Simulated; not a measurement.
# Sr2B3: from a guess to a relaxed structure, part 3 of 3

Where does this trial cell of Sr2B3 go when cell and atoms are let free?

DFT PBE, scalar-relativistic, plane waves, PAW. Earlier steps stand in the parts before.

## Step 4: Relaxation on the finer mesh

The end of the coarse run is made exact in the group found at a tolerance of 0.06 Å and reduced to its primitive cell.

The input, input.yaml:

```yaml
crystal:
  lattice:
    - [4.9486827673, 0.0, 0.0]
    - [0.0, 4.9486827673, 0.0]
    - [0.0, 0.0, 4.9486827673]
  atoms:
    - { symbol: Sr, position: [0.5, 0.5, 0.5] }
    - { symbol: Sr, position: [0.0, 0.0, 0.0] }
    - { symbol: B, position: [0.5, 0.0, 0.0] }
    - { symbol: B, position: [0.0, 0.5, 0.0] }
    - { symbol: B, position: [0.0, 0.0, 0.5] }
basis:
  ecutwfc: 420
kpoints:
  mp_grid: { grid: [8, 8, 8] }
hamiltonian:
  xc: pbe
scf:
  occupations: { method: gaussian, width: 0.1 }
output:
  forces: true
  stress: true
  eigenvalues: true
  write_density: true
  write_potential: true
  elf: true
  volumetric_format: npy
relax:
  adjacent_minimum: "off"
  f_tol: 0.01
  max_steps: 80
  cell: { stress_tol: 0.05 }
```

The run is started by

```console
$ dft run input.yaml --threads 1 --pin off --max-ram 2560MiB --backend cpu --events-out ev --progress --plain --runs-dir out
```

Log:

```text
Warning: RAYON_NUM_THREADS=1 ignored (pool sized by the plan → 1); use --threads N
Engine: dft, x86_64-unknown-linux-gnu
Pseudopotentials: kind: paw
Pseudopotential: Sr, paw, valence charge 10, recommended cutoff 420 eV (normal), Sr.paw
Pseudopotential: B, paw, valence charge 3, recommended cutoff 420 eV (normal), B.paw
Functional definition: PBE
  parameter kappa = 0.804
  parameter beta = 0.06672455060314922
  exchange = pbe_x(kappa = kappa, mu = beta*pi^2/3)
  correlation = pbe_c(beta = beta)
Crystal: 5 atoms, lattice volume = 121.191 Å³
Basis set: ecut = 420 eV, 2373 PW (Γ), exchange–correlation on 72×72×72 points (8 copies of the dense FFT grid, shifted against one another)
Bands: 20, of which v1, the nominal top of the filled ones, is band 15 counted from 1 (14 counted from 0)
Symmetry: 48 space group operations
Space group: Pm-3m (ITA 221), of the structure as read, at distance tolerance 4.9e-5 Å
k-points: 35 of 512
Non-local potential: Sr, projectors of the file, l = 0: 3, l = 1: 2, l = 2: 2
Non-local potential: B, projectors of the file, l = 0: 2, l = 1: 2, l = 2: 1
PAW form: soft (Blöchl's): semilocal exchange-correlation on the pseudo side does not see the compensation charge
PAW one-centre angular grid: Sr, 110 points (default); XC on 64 Gauss nodes
PAW one-centre angular grid: B, 110 points (default); XC on 64 Gauss nodes
Initial density: superposition of atomic densities (neutral atoms: chi_scale 0, normalization atom), corrected by the library's trained network
Initial wavefunctions: pseudopotential atomic-orbital guess
Functional: x = pbe(κ = 0.804, μ = 0.2195149727645171), c = pbe(β = 0.06672455060314922)
SCF iter   1: F=—  HF=-7546.018241 eV  |F-HF|=—  |Δ(HF+E_count)|=         —  Δρ=4.44e-3  dr2=3.08e-2  ethr=1.77e-3  ⟨swp⟩=9.2  Hψ=4572  notcnv=0
preconditioner: auto → Kerker (q_TF=auto, 2.150 Å⁻¹)  [metal: Δε(μ)=0.010 eV  Ē_g=4.080 eV  σ=0.100 eV  W_gap=0.06  n_scr=18 (ndim 8)  ℏωp=12.2 eV  f_vac=0.000  D(μ)=8.87/eV (n_scr^D=92)]
SCF iter   2: F=—  HF=-7546.017282 eV  |F-HF|=—  |Δ(HF+E_count)|=   9.59e-4  Δρ=2.20e-3  dr2=8.32e-3  ethr=1.06e-4  ⟨swp⟩=1.9  Hψ=1203  notcnv=0  defer=3
SCF iter   3: F=—  HF=-7546.017457 eV  |F-HF|=—  |Δ(HF+E_count)|=   1.75e-4  Δρ=2.77e-4  dr2=2.05e-4  ethr=2.87e-5  ⟨swp⟩=2.0  Hψ=916  notcnv=0  defer=3
SCF iter   4: F=—  HF=-7546.017473 eV  |F-HF|=—  |Δ(HF+E_count)|=   1.61e-5  Δρ=1.14e-4  dr2=2.41e-5  ethr=7.08e-7  ⟨swp⟩=2.5  Hψ=1030  notcnv=0  defer=3
SCF iter   5: F=—  HF=-7546.017475 eV  |F-HF|=—  |Δ(HF+E_count)|=   1.73e-6  Δρ=2.94e-5  dr2=1.63e-6  ethr=8.31e-8  ⟨swp⟩=2.3  Hψ=1014  notcnv=0  defer=3
SCF iter   6: F=-7546.017475 eV  HF=-7546.017475 eV  |F-HF|=3.92e-9  |Δ(HF+E_count)|=   1.71e-7  Δρ=6.86e-6  dr2=6.92e-8  ethr=3.45e-10  ⟨swp⟩=11.1  Hψ=6363  notcnv=0
SCF 1 converged in 6 iterations: F = -7546.017475 eV  dr2 = 6.92e-8
relax step   1: F+E_penalty+E_count = -7546.01747470 eV  Δ(F+E_penalty+E_count) = +0.000e0 eV  max|allowed force component| = 1.094e-29 eV/Å  Δτ_max = 0.0000 Å  P = +0.435 GPa  Ω = 121.191 Å³  (6 SCF iters, dr2 threshold 1.00e-7 eV, accepted)
Crystal: 5 atoms, lattice volume = 122.916 Å³
Basis set: ecut = 420 eV, 2469 PW (Γ), exchange–correlation on 72×72×72 points (8 copies of the dense FFT grid, shifted against one another)
Initial density: handed on by an earlier stage of this run
Initial wavefunctions: those handed on with the density
iter 1 solved again at ethr=1.63e-6 eV; its pass at ethr=3.10e-3 eV (dr2=4.72e-4 eV) is discarded
SCF iter   1: F=—  HF=-7546.020012 eV  |F-HF|=—  |Δ(HF+E_count)|=         —  Δρ=5.18e-4  dr2=5.04e-4  ethr=1.63e-6  ⟨swp⟩=2.4  Hψ=4657  notcnv=0
preconditioner: auto → Kerker (q_TF=auto, 2.145 Å⁻¹)  [metal: Δε(μ)=0.006 eV  Ē_g=4.049 eV  σ=0.100 eV  W_gap=0.03  n_scr=18 (ndim 8)  ℏωp=12.1 eV  f_vac=0.000  D(μ)=9.06/eV (n_scr^D=92)]
SCF iter   2: F=—  HF=-7546.019934 eV  |F-HF|=—  |Δ(HF+E_count)|=   7.81e-5  Δρ=2.74e-4  dr2=1.62e-4  ethr=1.63e-6  ⟨swp⟩=1.0  Hψ=700  notcnv=0
SCF iter   3: F=—  HF=-7546.019903 eV  |F-HF|=—  |Δ(HF+E_count)|=   3.09e-5  Δρ=6.50e-5  dr2=6.75e-6  ethr=5.58e-7  ⟨swp⟩=2.1  Hψ=1037  notcnv=0
iter 4 did not close the SCF: its close was put off for the readings that it lacked (scf_convergence_deferred on its scf_iter line)
SCF iter   4: F=-7546.019905 eV  HF=-7546.019905 eV  |F-HF|=1.32e-7  |Δ(HF+E_count)|=   1.77e-6  Δρ=1.36e-5  dr2=2.78e-7  ethr=2.33e-8  ⟨swp⟩=2.2  Hψ=928  notcnv=0
iter 5 did not close the SCF: its close was put off for the readings that it lacked (scf_convergence_deferred on its scf_iter line)
SCF iter   5: F=-7546.019905 eV  HF=-7546.019905 eV  |F-HF|=1.13e-8  |Δ(HF+E_count)|=   1.52e-7  Δρ=4.48e-6  dr2=3.91e-8  ethr=9.60e-10  ⟨swp⟩=2.1  Hψ=836  notcnv=0
SCF iter   6: F=-7546.019905 eV  HF=-7546.019905 eV  |F-HF|=5.45e-10  |Δ(HF+E_count)|=   1.85e-8  Δρ=1.20e-6  dr2=1.87e-9  ethr=1.35e-10  ⟨swp⟩=7.1  Hψ=4630  notcnv=0
SCF 2 converged in 6 iterations: F = -7546.019905 eV  dr2 = 1.87e-9
relax step   2: F+E_penalty+E_count = -7546.01990524 eV  Δ(F+E_penalty+E_count) = -2.431e-3 eV  max|allowed force component| = 2.429e-30 eV/Å  Δτ_max = 0.0000 Å  P = +0.094 GPa  Ω = 122.916 Å³  energy of the carried Pulay correction = -3.985e-4 eV  (6 SCF iters, dr2 threshold 4.72e-7 eV, accepted)
Crystal: 5 atoms, lattice volume = 123.403 Å³
iter 1 solved again at ethr=1.27e-7 eV; its pass at ethr=3.10e-3 eV (dr2=3.69e-5 eV) is discarded
SCF iter   1: F=—  HF=-7546.019960 eV  |F-HF|=—  |Δ(HF+E_count)|=         —  Δρ=1.43e-4  dr2=3.93e-5  ethr=1.27e-7  ⟨swp⟩=2.5  Hψ=4665  notcnv=0
preconditioner: auto → Kerker (q_TF=auto, 2.143 Å⁻¹)  [metal: Δε(μ)=0.008 eV  Ē_g=4.041 eV  σ=0.100 eV  W_gap=0.04  n_scr=18 (ndim 8)  ℏωp=12.1 eV  f_vac=0.000  D(μ)=9.10/eV (n_scr^D=92)]
SCF iter   2: F=—  HF=-7546.019948 eV  |F-HF|=—  |Δ(HF+E_count)|=   1.23e-5  Δρ=7.60e-5  dr2=1.28e-5  ethr=1.27e-7  ⟨swp⟩=1.0  Hψ=700  notcnv=0
SCF iter   3: F=—  HF=-7546.019940 eV  |F-HF|=—  |Δ(HF+E_count)|=   8.36e-6  Δρ=1.88e-5  dr2=5.35e-7  ethr=4.42e-8  ⟨swp⟩=2.1  Hψ=951  notcnv=0
iter 4 did not close the SCF: its close was put off for the readings that it lacked (scf_convergence_deferred on its scf_iter line)
SCF iter   4: F=-7546.019940 eV  HF=-7546.019940 eV  |F-HF|=9.99e-9  |Δ(HF+E_count)|=   1.50e-7  Δρ=3.57e-6  dr2=2.13e-8  ethr=1.84e-9  ⟨swp⟩=2.2  Hψ=950  notcnv=0
iter 5 did not close the SCF: its close was put off for the readings that it lacked (scf_convergence_deferred on its scf_iter line)
SCF iter   5: F=-7546.019940 eV  HF=-7546.019940 eV  |F-HF|=9.22e-10  |Δ(HF+E_count)|=   1.20e-8  Δρ=1.23e-6  dr2=3.03e-9  ethr=7.34e-11  ⟨swp⟩=2.1  Hψ=846  notcnv=0
SCF iter   6: F=-7546.019940 eV  HF=-7546.019940 eV  |F-HF|=3.64e-11  |Δ(HF+E_count)|=   1.49e-9  Δρ=2.87e-7  dr2=1.13e-10  ethr=1.05e-11  ⟨swp⟩=6.4  Hψ=4254  notcnv=0
SCF 3 converged in 6 iterations: F = -7546.019940 eV  dr2 = 1.13e-10
relax step   3: F+E_penalty+E_count = -7546.01993988 eV  Δ(F+E_penalty+E_count) = -3.464e-5 eV  max|allowed force component| = 5.937e-30 eV/Å  Δτ_max = 0.0000 Å  P = +0.002 GPa  Ω = 123.403 Å³  energy of the carried Pulay correction = -5.099e-4 eV  (6 SCF iters, dr2 threshold 2.22e-8 eV, accepted)
Initial wavefunctions: pseudopotential atomic-orbital guess (no wavefunctions were taken with the density)
iter 1 solved again at ethr=4.61e-7 eV; its pass at ethr=3.10e-3 eV (dr2=1.34e-4 eV) is discarded
SCF iter   1: F=—  HF=-7546.020486 eV  |F-HF|=—  |Δ(HF+E_count)|=         —  Δρ=1.47e-5  dr2=4.54e-8  ethr=4.61e-7  ⟨swp⟩=3.2  Hψ=6567  notcnv=0
eigensolver tolerance schedule: the retry pair's looser diagonalisation over-reported the residual by 2944.70 of it (diagonalisation noise at 0.78 of the residual, at the tolerance the schedule requests for it); recorded, not acted on — ethr = c·dr2/N_el stays at c = 1.0e-1
preconditioner: auto → Kerker (q_TF=auto, 2.143 Å⁻¹)  [metal: Δε(μ)=0.033 eV  Ē_g=4.038 eV  σ=0.100 eV  W_gap=0.18  n_scr=18 (ndim 8)  ℏωp=12.1 eV  f_vac=0.000  D(μ)=9.11/eV (n_scr^D=92)]
SCF iter   2: F=—  HF=-7546.020473 eV  |F-HF|=—  |Δ(HF+E_count)|=   1.28e-5  Δρ=8.04e-6  dr2=8.98e-9  ethr=1.57e-10  ⟨swp⟩=4.0  Hψ=1849  notcnv=0
SCF iter   3: F=—  HF=-7546.020474 eV  |F-HF|=—  |Δ(HF+E_count)|=   1.71e-7  Δρ=3.07e-6  dr2=1.59e-9  ethr=3.10e-11  ⟨swp⟩=2.0  Hψ=963  notcnv=0
SCF iter   4: F=—  HF=-7546.020474 eV  |F-HF|=—  |Δ(HF+E_count)|=   2.69e-8  Δρ=3.76e-7  dr2=8.68e-11  ethr=5.49e-12  ⟨swp⟩=2.0  Hψ=948  notcnv=0
iter 5 did not close the SCF: its close was put off for the readings that it lacked (scf_convergence_deferred on its scf_iter line)
SCF iter   5: F=-7546.020474 eV  HF=-7546.020474 eV  |F-HF|=1.82e-12  |Δ(HF+E_count)|=  2.51e-10  Δρ=6.24e-8  dr2=6.62e-12  ethr=1.00e-12  ⟨swp⟩=2.0  Hψ=890  notcnv=0
SCF iter   6: F=-7546.020474 eV  HF=-7546.020474 eV  |F-HF|=1.82e-12  |Δ(HF+E_count)|=  1.82e-12  Δρ=2.21e-8  dr2=9.41e-13  ethr=1.00e-12  ⟨swp⟩=5.9  Hψ=3685  notcnv=0
SCF 4 converged in 6 iterations: F = -7546.020474 eV  dr2 = 9.41e-13
relax step   4: F+E_penalty+E_count = -7546.02047356 eV  Δ(F+E_penalty+E_count) = -5.337e-4 eV  max|allowed force component| = 8.421e-30 eV/Å  Δτ_max = 0.0000 Å  P = +0.007 GPa  Ω = 123.403 Å³  stress off target by 6.90e-3 GPa  SCF on the basis re-selected at this cell (its energy is not comparable with the rows above)  (6 SCF iters)
basis re-selected at this cell: Δ(F+E_penalty+E_count) = -5.337e-4 eV, ΔP = +0.005 GPa vs the last step (what re-selecting the basis moved, of the pressure what is left beyond the Pulay correction that the steps carried, after the strain that the cell walked since its last selection, with what the two solves' SCF thresholds leave and, on support functions, any second-order correction that the steps lacked; it is no measure of the basis error at this ecutwfc). This SCF's stress stands 6.90e-3 GPa from its target on what of the cell is left free (relax.cell.stress_tol is 5.00e-2 GPa) and its largest allowed force component is 8.42e-30 eV/Å (relax.f_tol is 1.00e-2 eV/Å): within both
SCF converged after 6 iterations
Free energy (F): -7546.020474 eV
Harris-Foulkes:  -7546.020474 eV  (|F-HF|=1.82e-12)
Internal energy: -7545.974943 eV  (E = F + TS)
E sigma→0 (E₀):  -7545.997708 eV
Entropy (-TS):   -0.045531 eV (-9.106 meV/atom)
Fermi energy:    4.934695 eV
--- Per-component energies (eV) ---
  E_band       = -229.742980
  E_kinetic    = 601.792707
  E_local      = -1543.164842  (includes V_loc(G=0)·N_el)
  E_nonlocal   = 449.630087
  E_hartree    = 386.432295
  E_xc         = -430.816391
  E_vxc        = -422.444372  (∫ρ·V_xc dr)
  E_paw        = -5624.392228  (= ΣΔE_a)
  E_vpaw       = -88.421151  (= ΣTr[D̂ρ^β])
  E_aug_tail   = -0.000006  (compensation charges beyond the density's cutoff)
  E_ewald      = -1385.456564
  E_smearing   = -0.045531  (= −TS)
  E_closure    = -0.000000  (closes the sum)
  Σ components = -7546.020474   (vs F -7546.020474, Δ=0.00e0)
--- Forces (eV/Å), atoms counted from 1 ---
  atom   1  Sr     0.00000000    -0.00000000     0.00000000
  atom   2  Sr    -0.00000000    -0.00000000    -0.00000000
  atom   3  B     -0.00000000     0.00000000     0.00000000
  atom   4  B      0.00000000     0.00000000    -0.00000000
  atom   5  B      0.00000000    -0.00000000     0.00000000
  max |Σ_I F_I| component: 1.05e-29 eV/Å
--- Stress (GPa, compression-positive) ---
        0.006901       0.000000      -0.000000
        0.000000       0.006901      -0.000000
       -0.000000      -0.000000       0.006901
  P = ⅓ Tr σ = 0.0069 GPa (0.069 kbar)
--- Band table (eV; the first three rows and the last of 35) ---
  k-point 0: bands = ["-30.5600", "-28.5026", "-12.5045", "-12.5045", "-12.5045", "-10.8894", "-10.8894", "-10.8894", "-1.8556", "0.0068", "0.0068", "4.9282", "4.9282", "4.9282", "6.4135", "6.4135", "6.4135", "7.8882", "7.8882", "7.8882"]
  k-point 1: bands = ["-30.5599", "-28.5026", "-12.5076", "-12.5039", "-12.5039", "-10.8997", "-10.8890", "-10.8890", "-1.7631", "0.0257", "0.0417", "4.7706", "4.9157", "4.9157", "6.1236", "6.1484", "6.1484", "7.4464", "7.7884", "7.7884"]
  k-point 2: bands = ["-30.5598", "-28.5024", "-12.5152", "-12.5024", "-12.5024", "-10.9243", "-10.8880", "-10.8880", "-1.5200", "0.0730", "0.1157", "4.4893", "4.8980", "4.8980", "5.6290", "5.6835", "5.6835", "6.5064", "7.7038", "7.7038"]
  k-point 34: bands = ["-30.5585", "-28.5014", "-12.5196", "-12.5196", "-12.5196", "-10.9438", "-10.9438", "-10.9438", "0.6080", "0.6080", "0.6080", "3.2901", "3.2901", "3.2901", "3.7424", "4.8884", "4.8884", "7.8251", "7.8251", "7.8251"]
--- Relaxed structure (3 steps of the walk, 3 accepted, 1 SCFs on fresh bases) ---
  F+E_penalty+E_count = -7546.02047356 eV   max|allowed force component| = 8.421e-30 eV/Å   (the final SCF, on the basis selected at the relaxed cell)
  cell:  # Å, volume = 123.4031 Å³
    - [4.9786169389266615, 2.246918268451775e-33, -6.419766481290786e-35]
    - [2.3753135980775907e-33, 4.9786169389266615, 0.0]
    - [-6.419766481290786e-35, 0.0, 4.9786169389266615]
  atoms:
    - { symbol: Sr, position: [0.5, 0.5, 0.5] }
    - { symbol: Sr, position: [-5.432308637342317e-36, 6.486338671454945e-37, -2.026980834721366e-38] }
    - { symbol: B, position: [0.5, -1.074299842476082e-36, -1.2161885009655448e-37] }
    - { symbol: B, position: [-1.3783469676680482e-36, 0.5, -2.2296789183999743e-37] }
    - { symbol: B, position: [-1.3783469676813184e-36, 3.4458674193876484e-37, 0.5] }
```

It took 36 s on 1 thread of Intel Xeon Platinum 8259CL at 2.50GHz (Skylake/Cascade Lake), shared host; peak memory 0.43 GiB.

The steps of the relaxation:

```
step  energy from step 1 (eV/cell)  largest force component (eV/Å)  pressure (GPa)  volume (Å³)
   1                        0.0000                          0.0000            0.43       121.19
   2                       -0.0024                          0.0000            0.09       122.92
   3                       -0.0025                          0.0000            0.00       123.40
   4                       -0.0030                          0.0000            0.01       123.40
```

Step 1 is the start. Step 4 repeats the geometry before it on a plane-wave basis chosen anew for that cell, so its energy need not be comparable with the rows above.

|  | before | after | change |
| --- | --- | --- | --- |
| a (Å) | 4.949 | 4.979 | +0.6 % |
| b (Å) | 4.949 | 4.979 | +0.6 % |
| c (Å) | 4.949 | 4.979 | +0.6 % |
| volume (Å³/atom) | 24.24 | 24.68 | +1.8 % |
| shortest distance (Å) | 2.474 | 2.489 | +0.6 % |
| space group (0.01 Å) | Pm-3m | Pm-3m | same |

Forces and stress were held to the start's 48 operations: a distortion of lower symmetry was not tested.

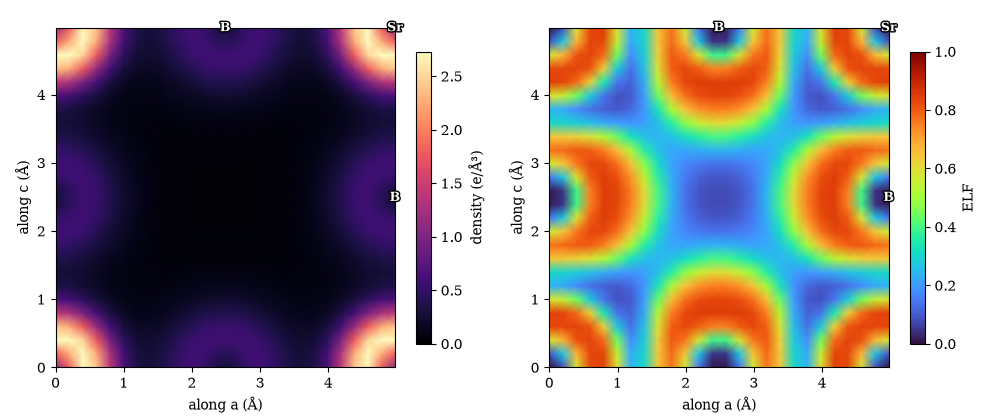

Density (left) and ELF (right) in a lattice plane of the grid's cell (edges 4.98 and 4.98 Å, at 0.000 of the third edge), which holds Sr and B. Only atoms in the plane are labelled. Both are smooth fields of the valence electrons: close to the nuclei they are not physical.

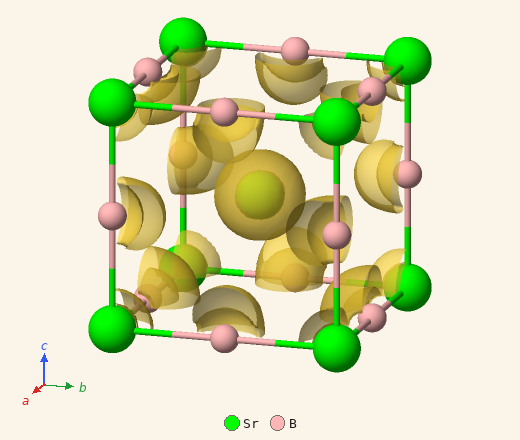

Surface of ELF = 0.79, drawn in one cell.

The highest ELF values outside the cores: 0.85 beside B, off the lines to its neighbours, 0.9 Å from B.

## Step 5: Changing settings: ecutwfc 14.7 Ry

The input, input.yaml:

```yaml
crystal:
  lattice:
    - [4.9786169389, 0.0, 0.0]
    - [0.0, 4.9786169389, 0.0]
    - [0.0, 0.0, 4.9786169389]
  atoms:
    - { symbol: Sr, position: [0.5, 0.5, 0.5] }
    - { symbol: Sr, position: [0.0, 0.0, 0.0] }
    - { symbol: B, position: [0.5, 0.0, 0.0] }
    - { symbol: B, position: [0.0, 0.5, 0.0] }
    - { symbol: B, position: [0.0, 0.0, 0.5] }
basis:
  ecutwfc: "14.7 Ry"
kpoints:
  mp_grid: { grid: [8, 8, 8] }
hamiltonian:
  xc: pbe
scf:
  occupations: { method: gaussian, width: 0.1 }
output:
  forces: true
  eigenvalues: true
  stress: true
```

The run is started by

```console
$ dft run input.yaml --threads 1 --pin off --max-ram 2560MiB --backend cpu --events-out ev --progress --plain --runs-dir out
```

Log, cut to the lines that bear on the results:

```text
Warning: basis.ecutwfc = 200.00368890801178 eV is below the records' recommended 420 eV, and the density's cutoff is lower with it unless basis.ecutrho_ratio is high enough to keep the records' density cutoff: compare with a run at a higher cutoff
Warning: RAYON_NUM_THREADS=1 ignored (pool sized by the plan → 1); use --threads N
[...]
[... 4 set-up lines as earlier in the session ...]
[...]
  atom   3  B      0.00000000    -0.00000000     0.00000000
  atom   4  B      0.00000000     0.00000000     0.00000000
  atom   5  B      0.00000000    -0.00000000     0.00000000
[...]
--- Stress (GPa, compression-positive) ---
        0.790934       0.000000       0.000000
       -0.000000       0.790934       0.000000
        0.000000       0.000000       0.790934
  P = ⅓ Tr σ = 0.7909 GPa (7.909 kbar)
--- Band table (eV; the first three rows and the last of 35) ---
  k-point 0: bands = ["-30.6322", "-28.6852", "-12.5007", "-12.5007", "-12.5007", "-10.9959", "-10.9959", "-10.9959", "-1.8793", "-0.0169", "-0.0169", "5.0349", "5.0349", "5.0349", "6.5585", "6.5585", "6.5585", "8.0876", "8.0876", "8.0876"]
[...]
```

Wall time 2.7 s (1 thread of Intel Xeon Platinum 8259CL at 2.50GHz (Skylake/Cascade Lake), shared host); peak memory 0.35 GiB.

| run | ending | energy change | pressure (GPa) | gap (eV) | force (eV/Å) | cycles | time |
| --- | --- | --- | --- | --- | --- | --- | --- |
| step 4 | converged | 0 | 0.0 | 0.00 | 0.00 | - | 36 s |
| variant | converged | +353.7 meV/atom | 0.8 | 0.00 | 0.00 | 7 | 2.7 s |

Changing the cutoff moves the energy by +353.7 meV/atom, and the pressure goes from 0.0 to 0.8 GPa. The lower cutoff gives the higher energy: the smaller basis describes the state less well. The log warns that the cutoff is under what these potentials recommend, so the shift is basis error. The variant is not converged in its settings.

## Step 6: What came out

This closing draws on all 3 parts. Changes of volume or cell count from the first structure of part 1.

| quantity | value |
| --- | --- |
| symmetry at the end (tolerance 0.05 Å) | space group Pm-3m (No. 221) |
| conventional cell | a = 4.979 Å, b = 4.979 Å, c = 4.979 Å, α = 90.00°, β = 90.00°, γ = 90.00° |
| volume | 24.68 Å³/atom |
| energy over the elements | +2.04 eV/atom |
| gap on the mesh | none (metal) |

In words: The space group Pm-3m (No. 221) is kept, and the volume per atom grows by 46.6 % from the first guess. The formation energy is positive, so the separate elements lie lower. No finished test with a distortion of lower symmetry is shown, so the end may be a saddle point.
